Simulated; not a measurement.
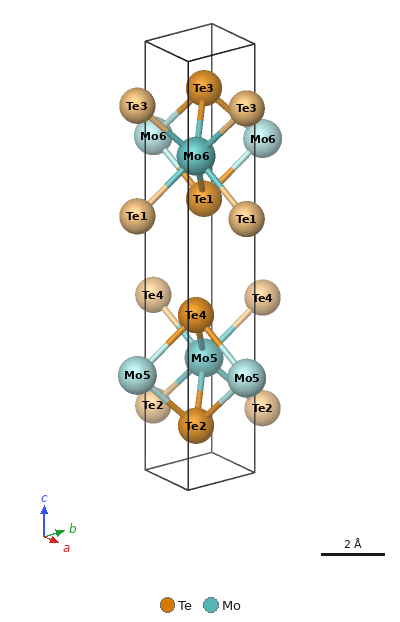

**Figure 1.** The structure as given in the input (ball-and-stick view of the cell of the calculation, seen slightly off an axis; neighbours outside the cell are drawn fainter; atoms are numbered from 1 in the order of the input). Near neighbours in the crystal (not all of them lie inside the picture): Te has 3 Mo at 2.72 Å; Mo has 6 Te at 2.72 Å.

**Geometry relaxation of MoTe₂ (part 1 of 2)**

System: MoTe₂ (6 atoms in the cell).
Method: DFT LDA, scalar-relativistic, plane waves, PAW, no spin polarisation.

The structure derives from an entry of the Crystallography Open Database. Figures and captions count atoms from 1; the log counts them from 0 in places.

Input
```yaml
crystal:
  lattice:
    - [3.5182, 0.0, 0.0]
    - [-1.7591, 3.0468505756, 0.0]
    - [0.0, 0.0, 13.9736]
  atoms:
    - { symbol: Te, position: [0.3333333333, 0.6666666667, 0.621] }
    - { symbol: Te, position: [0.6666666667, 0.3333333333, 0.121] }
    - { symbol: Te, position: [0.3333333333, 0.6666666667, 0.879] }
    - { symbol: Te, position: [0.6666666667, 0.3333333333, 0.379] }
    - { symbol: Mo, position: [0.3333333333, 0.6666666667, 0.25] }
    - { symbol: Mo, position: [0.6666666667, 0.3333333333, 0.75] }
basis:
  ecutwfc: 420
kpoints:
  mp_grid: { grid: [12, 12, 2] }
hamiltonian:
  xc: lda
scf:
  occupations: { method: gaussian, width: 0.02 }
output:
  forces: true
  stress: true
  eigenvalues: true
relax:
  adjacent_minimum: "off"
  f_tol: 0.005
  max_steps: 80
  cell: { stress_tol: 0.05 }
```

Machine: 2 threads of Arm Neoverse V1, 24 GiB of memory available, shared host.

Command:
```bash
dft run input.yaml --threads 2 --pin off --max-ram 6144MiB --backend cpu --events-out ev --progress --plain --runs-dir out
```

Output
```
Engine: dft, aarch64-unknown-linux-gnu
Pseudopotentials: kind: paw
Pseudopotential: Te, paw, valence charge 16, recommended cutoff 420 eV (normal), Te.paw
Pseudopotential: Mo, paw, valence charge 14, recommended cutoff 420 eV (normal), Mo.paw
Functional definition: SPW92
  exchange = slater_x
  correlation = pw_c
Crystal: 6 atoms, lattice volume = 149.789 Å³
Basis set: ecut = 420 eV, 2909 PW (Γ)
Bands: 56, of which v1, the nominal top of the filled ones, is band 46 counted from 1 (45 counted from 0)
Symmetry: 24 space group operations
Space group: P63/mmc (ITA 194), of the structure as read, at distance tolerance 5.3e-5 Å
k-points: 38 of 288
Non-local potential: Te, projectors of the file, l = 0: 2, l = 1: 2, l = 2: 2, l = 3: 2
Non-local potential: Mo, projectors of the file, l = 0: 3, l = 1: 2, l = 2: 2, l = 3: 1
PAW form: soft (Blöchl's): semilocal exchange-correlation on the pseudo side does not see the compensation charge
PAW frozen core: Te, regenerated for the run's functional, and the local potential with it (the file was generated under x = pbe(κ = 0.804, μ = 0.2195149727645171), c = pbe(β = 0.06672455060314922))
PAW frozen core: Mo, regenerated for the run's functional, and the local potential with it (the file was generated under x = pbe(κ = 0.804, μ = 0.2195149727645171), c = pbe(β = 0.06672455060314922))
PAW one-centre angular grid: Te, 590 points (default); XC on 64 Gauss nodes
PAW one-centre angular grid: Mo, 590 points (default); XC on 64 Gauss nodes
Initial density: superposition of atomic densities (neutral atoms: chi_scale 0, normalization atom), corrected by the library's trained network
Initial wavefunctions: pseudopotential atomic-orbital guess
Functional: x = slater, c = lda
SCF iter   1: F=—  HF=-36996.215322 eV  |F-HF|=—  |Δ(HF+E_count)|=         —  Δρ=7.36e-3  dr2=6.39e-2  ethr=1.77e-3  ⟨swp⟩=7.8  Hψ=8348  notcnv=0  defer=1
preconditioner: auto → Resta (q_TF=auto, 2.515 Å⁻¹)  ε∞=6.9  [insulator: Δε(μ)=0.739 eV  Ē_g=7.486 eV  σ=0.020 eV  W_gap=1.00  n_scr=52 (ndim 8)  ℏωp=18.2 eV  f_vac=0.021  D(μ)=0.00/eV (n_scr^D=0)  ε∞_Penn≈6.9]
SCF iter   2: F=—  HF=-36996.210192 eV  |F-HF|=—  |Δ(HF+E_count)|=   5.13e-3  Δρ=3.90e-3  dr2=1.72e-2  ethr=6.95e-5  ⟨swp⟩=2.9  Hψ=3301  notcnv=0  defer=102
SCF iter   3: F=—  HF=-36996.208969 eV  |F-HF|=—  |Δ(HF+E_count)|=   1.22e-3  Δρ=2.14e-3  dr2=5.30e-3  ethr=1.87e-5  ⟨swp⟩=2.1  Hψ=2657  notcnv=0  defer=102
SCF iter   4: F=—  HF=-36996.208649 eV  |F-HF|=—  |Δ(HF+E_count)|=   3.20e-4  Δρ=3.24e-4  dr2=1.41e-4  ethr=5.76e-6  ⟨swp⟩=1.6  Hψ=2160  notcnv=0  defer=102
SCF iter   5: F=—  HF=-36996.208657 eV  |F-HF|=—  |Δ(HF+E_count)|=   8.22e-6  Δρ=7.79e-5  dr2=9.50e-6  ethr=1.53e-7  ⟨swp⟩=2.0  Hψ=2706  notcnv=0  defer=102
SCF iter   6: F=—  HF=-36996.208650 eV  |F-HF|=—  |Δ(HF+E_count)|=   6.88e-6  Δρ=1.97e-5  dr2=1.09e-6  ethr=1.03e-8  ⟨swp⟩=2.0  Hψ=2289  notcnv=0  defer=102
SCF iter   7: F=-36996.208650 eV  HF=-36996.208651 eV  |F-HF|=3.40e-8  |Δ(HF+E_count)|=   1.98e-7  Δρ=6.84e-6  dr2=9.74e-8  ethr=1.09e-10  ⟨swp⟩=8.7  Hψ=10032  notcnv=0
SCF 1 converged in 7 iterations: F = -36996.208650 eV  dr2 = 9.74e-8
  greatest PAW one-centre occupation: 0.999 electrons in one spin orbital (limit 2), on the Te atom at site 2 (counted from 0), in its partial waves of l = 2
relax step   1: F+E_penalty+E_count = -36996.20865047 eV  Δ(F+E_penalty+E_count) = +0.000e0 eV  max|allowed force component| = 2.935e-1 eV/Å  Δτ_max = 0.0000 Å  P = -3.031 GPa  Ω = 149.789 Å³  (7 SCF iters, dr2 threshold 1.00e-7 eV, accepted)
Crystal: 6 atoms, lattice volume = 133.863 Å³
Basis set: ecut = 420 eV, 2661 PW (Γ)
Initial density: handed on by an earlier stage of this run
Initial wavefunctions: those handed on with the density
iter 1 solved again at ethr=1.82e-4 eV; its pass at ethr=3.10e-3 eV (dr2=1.68e-1 eV) is discarded
SCF iter   1: F=—  HF=-36996.071913 eV  |F-HF|=—  |Δ(HF+E_count)|=         —  Δρ=5.70e-3  dr2=1.72e-1  ethr=1.82e-4  ⟨swp⟩=2.2  Hψ=10264  notcnv=0
preconditioner: auto → Resta (q_TF=auto, 2.563 Å⁻¹)  ε∞=6.8  [insulator: Δε(μ)=0.594 eV  Ē_g=8.017 eV  σ=0.020 eV  W_gap=1.00  n_scr=52 (ndim 8)  ℏωp=19.3 eV  f_vac=0.004  D(μ)=0.00/eV (n_scr^D=0)  ε∞_Penn≈6.8]
SCF iter   2: F=—  HF=-36996.051667 eV  |F-HF|=—  |Δ(HF+E_count)|=   2.02e-2  Δρ=2.77e-3  dr2=4.03e-2  ethr=1.82e-4  ⟨swp⟩=2.3  Hψ=2526  notcnv=0
SCF iter   3: F=—  HF=-36996.045838 eV  |F-HF|=—  |Δ(HF+E_count)|=   5.83e-3  Δρ=5.79e-4  dr2=5.09e-4  ethr=4.38e-5  ⟨swp⟩=3.1  Hψ=3213  notcnv=0
SCF iter   4: F=—  HF=-36996.045786 eV  |F-HF|=—  |Δ(HF+E_count)|=   5.19e-5  Δρ=1.62e-4  dr2=4.88e-5  ethr=5.53e-7  ⟨swp⟩=2.0  Hψ=2640  notcnv=0
SCF iter   5: F=—  HF=-36996.045780 eV  |F-HF|=—  |Δ(HF+E_count)|=   5.64e-6  Δρ=3.18e-5  dr2=1.88e-6  ethr=5.30e-8  ⟨swp⟩=2.0  Hψ=2772  notcnv=0
SCF iter   6: F=-36996.045780 eV  HF=-36996.045780 eV  |F-HF|=2.31e-8  |Δ(HF+E_count)|=   1.17e-7  Δρ=8.15e-6  dr2=1.19e-7  ethr=6.52e-10  ⟨swp⟩=7.2  Hψ=8643  notcnv=0
SCF 2 converged in 6 iterations: F = -36996.045780 eV  dr2 = 1.19e-7
  greatest PAW one-centre occupation: 1.000 electrons in one spin orbital (limit 2), on the Te atom at site 3 (counted from 0), in its partial waves of l = 2
relax step   2: F+E_penalty+E_count = -36996.04578015 eV  Δ(F+E_penalty+E_count) = +1.629e-1 eV  max|allowed force component| = 5.716e-1 eV/Å  Δτ_max = 0.0387 Å  P = +7.532 GPa  Ω = 133.863 Å³  energy of the carried Pulay correction = +3.733e-3 eV  (6 SCF iters, dr2 threshold 6.00e-7 eV, rejected (line search))
Crystal: 6 atoms, lattice volume = 144.975 Å³
Basis set: ecut = 420 eV, 2825 PW (Γ)
iter 1 solved again at ethr=1.12e-4 eV; its pass at ethr=3.10e-3 eV (dr2=1.03e-1 eV) is discarded
SCF iter   1: F=—  HF=-36996.270605 eV  |F-HF|=—  |Δ(HF+E_count)|=         —  Δρ=4.20e-3  dr2=1.04e-1  ethr=1.12e-4  ⟨swp⟩=2.5  Hψ=9951  notcnv=0
preconditioner: auto → Resta (q_TF=auto, 2.529 Å⁻¹)  ε∞=6.9  [insulator: Δε(μ)=0.738 eV  Ē_g=7.627 eV  σ=0.020 eV  W_gap=1.00  n_scr=52 (ndim 8)  ℏωp=18.5 eV  f_vac=0.014  D(μ)=0.00/eV (n_scr^D=0)  ε∞_Penn≈6.9]
SCF iter   2: F=—  HF=-36996.258620 eV  |F-HF|=—  |Δ(HF+E_count)|=   1.20e-2  Δρ=2.72e-3  dr2=1.51e-2  ethr=1.12e-4  ⟨swp⟩=3.0  Hψ=2944  notcnv=0
SCF iter   3: F=—  HF=-36996.256111 eV  |F-HF|=—  |Δ(HF+E_count)|=   2.51e-3  Δρ=1.26e-3  dr2=6.75e-3  ethr=1.64e-5  ⟨swp⟩=2.0  Hψ=2971  notcnv=0
SCF iter   4: F=—  HF=-36996.255091 eV  |F-HF|=—  |Δ(HF+E_count)|=   1.02e-3  Δρ=3.56e-4  dr2=2.11e-4  ethr=7.34e-6  ⟨swp⟩=2.1  Hψ=2958  notcnv=0
SCF iter   5: F=—  HF=-36996.255066 eV  |F-HF|=—  |Δ(HF+E_count)|=   2.47e-5  Δρ=8.33e-5  dr2=1.25e-5  ethr=2.30e-7  ⟨swp⟩=2.1  Hψ=2791  notcnv=0
SCF iter   6: F=—  HF=-36996.255064 eV  |F-HF|=—  |Δ(HF+E_count)|=   1.95e-6  Δρ=1.81e-5  dr2=6.31e-7  ethr=1.36e-8  ⟨swp⟩=2.3  Hψ=3022  notcnv=0
SCF iter   7: F=—  HF=-36996.255055 eV  |F-HF|=—  |Δ(HF+E_count)|=   8.70e-6  Δρ=4.64e-6  dr2=4.14e-8  ethr=6.86e-10  ⟨swp⟩=2.3  Hψ=2857  notcnv=0
SCF iter   8: F=—  HF=-36996.255055 eV  |F-HF|=—  |Δ(HF+E_count)|=   1.24e-8  Δρ=1.24e-6  dr2=2.47e-9  ethr=4.50e-11  ⟨swp⟩=2.0  Hψ=2377  notcnv=0
SCF iter   9: F=-36996.255055 eV  HF=-36996.255055 eV  |F-HF|=1.46e-11  |Δ(HF+E_count)|=  4.95e-10  Δρ=2.17e-7  dr2=5.27e-11  ethr=1.00e-12  ⟨swp⟩=4.4  Hψ=8761  notcnv=0
SCF 3 converged in 9 iterations: F = -36996.255055 eV  dr2 = 5.27e-11
  greatest PAW one-centre occupation: 0.999 electrons in one spin orbital (limit 2), on the Te atom at site 3 (counted from 0), in its partial waves of l = 2
relax step   3: F+E_penalty+E_count = -36996.25505547 eV  Δ(F+E_penalty+E_count) = -4.640e-2 eV  max|allowed force component| = 2.438e-2 eV/Å  Δτ_max = 0.0116 Å  P = -0.401 GPa  Ω = 144.975 Å³  energy of the carried Pulay correction = +1.086e-3 eV  (9 SCF iters, accepted)
Crystal: 6 atoms, lattice volume = 143.734 Å³
Basis set: ecut = 420 eV, 2813 PW (Γ)
iter 1 solved again at ethr=6.11e-7 eV; its pass at ethr=3.10e-3 eV (dr2=5.62e-4 eV) is discarded
SCF iter   1: F=—  HF=-36996.256520 eV  |F-HF|=—  |Δ(HF+E_count)|=         —  Δρ=6.29e-4  dr2=5.13e-4  ethr=6.11e-7  ⟨swp⟩=3.0  Hψ=10713  notcnv=0
preconditioner: auto → Resta (q_TF=auto, 2.533 Å⁻¹)  ε∞=6.9  [insulator: Δε(μ)=0.695 eV  Ē_g=7.651 eV  σ=0.020 eV  W_gap=1.00  n_scr=52 (ndim 8)  ℏωp=18.6 eV  f_vac=0.010  D(μ)=0.00/eV (n_scr^D=0)  ε∞_Penn≈6.9]
SCF iter   2: F=—  HF=-36996.256401 eV  |F-HF|=—  |Δ(HF+E_count)|=   1.19e-4  Δρ=3.16e-4  dr2=1.57e-4  ethr=5.58e-7  ⟨swp⟩=2.2  Hψ=3775  notcnv=0
SCF iter   3: F=—  HF=-36996.256377 eV  |F-HF|=—  |Δ(HF+E_count)|=   2.40e-5  Δρ=1.69e-4  dr2=7.96e-5  ethr=1.71e-7  ⟨swp⟩=3.0  Hψ=3819  notcnv=0
SCF iter   4: F=—  HF=-36996.256366 eV  |F-HF|=—  |Δ(HF+E_count)|=   1.06e-5  Δρ=4.46e-5  dr2=5.11e-6  ethr=8.65e-8  ⟨swp⟩=2.0  Hψ=2317  notcnv=0
SCF iter   5: F=-36996.256366 eV  HF=-36996.256366 eV  |F-HF|=7.42e-8  |Δ(HF+E_count)|=   6.06e-7  Δρ=1.30e-5  dr2=4.31e-7  ethr=5.27e-10  ⟨swp⟩=5.1  Hψ=8484  notcnv=0
SCF 4 converged in 5 iterations: F = -36996.256366 eV  dr2 = 4.31e-7
relax step   4: F+E_penalty+E_count = -36996.25636561 eV  Δ(F+E_penalty+E_count) = -1.310e-3 eV  max|allowed force component| = 4.879e-3 eV/Å  Δτ_max = 0.0093 Å  P = +0.031 GPa  Ω = 143.734 Å³  energy of the carried Pulay correction = +1.371e-3 eV  (5 SCF iters, dr2 threshold 4.84e-7 eV, accepted)
Initial wavefunctions: pseudopotential atomic-orbital guess (no wavefunctions were taken with the density)
iter 1 solved again at ethr=1.10e-7 eV; its pass at ethr=3.10e-3 eV (dr2=1.01e-4 eV) is discarded
SCF iter   1: F=—  HF=-36996.255006 eV  |F-HF|=—  |Δ(HF+E_count)|=         —  Δρ=4.58e-5  dr2=8.25e-7  ethr=1.10e-7  ⟨swp⟩=4.0  Hψ=14331  notcnv=0
preconditioner: auto → Resta (q_TF=auto, 2.533 Å⁻¹)  ε∞=6.9  [insulator: Δε(μ)=0.696 eV  Ē_g=7.649 eV  σ=0.020 eV  W_gap=1.00  n_scr=52 (ndim 8)  ℏωp=18.6 eV  f_vac=0.010  D(μ)=0.00/eV (n_scr^D=0)  ε∞_Penn≈6.9]
SCF iter   2: F=—  HF=-36996.255002 eV  |F-HF|=—  |Δ(HF+E_count)|=   4.28e-6  Δρ=2.34e-5  dr2=2.90e-7  ethr=8.97e-10  ⟨swp⟩=2.0  Hψ=3642  notcnv=0
SCF iter   3: F=—  HF=-36996.255002 eV  |F-HF|=—  |Δ(HF+E_count)|=   2.09e-8  Δρ=5.81e-6  dr2=5.02e-8  ethr=3.15e-10  ⟨swp⟩=2.2  Hψ=3788  notcnv=0
SCF iter   4: F=—  HF=-36996.255002 eV  |F-HF|=—  |Δ(HF+E_count)|=   1.12e-8  Δρ=3.82e-6  dr2=6.34e-8  ethr=5.46e-11  ⟨swp⟩=2.0  Hψ=2617  notcnv=0
SCF iter   5: F=—  HF=-36996.255002 eV  |F-HF|=—  |Δ(HF+E_count)|=   6.48e-9  Δρ=1.36e-6  dr2=1.92e-9  ethr=5.46e-11  ⟨swp⟩=2.0  Hψ=2278  notcnv=0
SCF iter   6: F=-36996.255002 eV  HF=-36996.255002 eV  |F-HF|=0.00e0  |Δ(HF+E_count)|=  3.93e-10  Δρ=8.97e-8  dr2=1.43e-11  ethr=1.00e-12  ⟨swp⟩=4.1  Hψ=8070  notcnv=0
SCF 5 converged in 6 iterations: F = -36996.255002 eV  dr2 = 1.43e-11
relax step   5: F+E_penalty+E_count = -36996.25500188 eV  Δ(F+E_penalty+E_count) = +1.364e-3 eV  max|allowed force component| = 4.725e-3 eV/Å  Δτ_max = 0.0000 Å  P = +0.030 GPa  Ω = 143.734 Å³  stress off target by 4.55e-2 GPa  SCF on the basis re-selected at this cell (its energy is not comparable with the rows above)  (6 SCF iters)
```

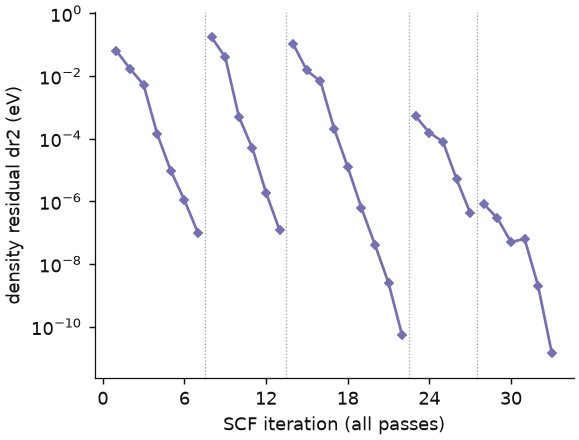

**Figure 2.** Convergence of the self-consistent field: density residual dr2 against the SCF iteration. The dotted lines part the SCF passes of the relaxation: geometry steps, rejected trials and re-solves on a re-selected basis. The 5 passes take 5 to 9 iterations each, 33 in all.

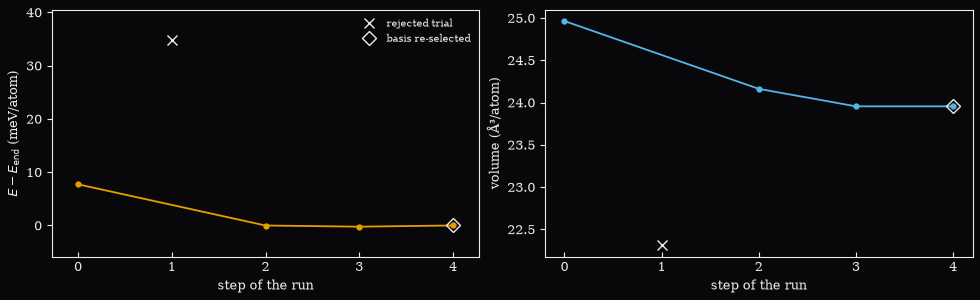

**Figure 3.** Progress of the relaxation, step by step (the first geometry is step 0 here and step 1 in the log).

Time and hardware: the LDA cell relaxation behind this (6 atoms in its input) took 47 s of wall time on 2 threads of Arm Neoverse V1. The machine was shared, and the program was a development build.
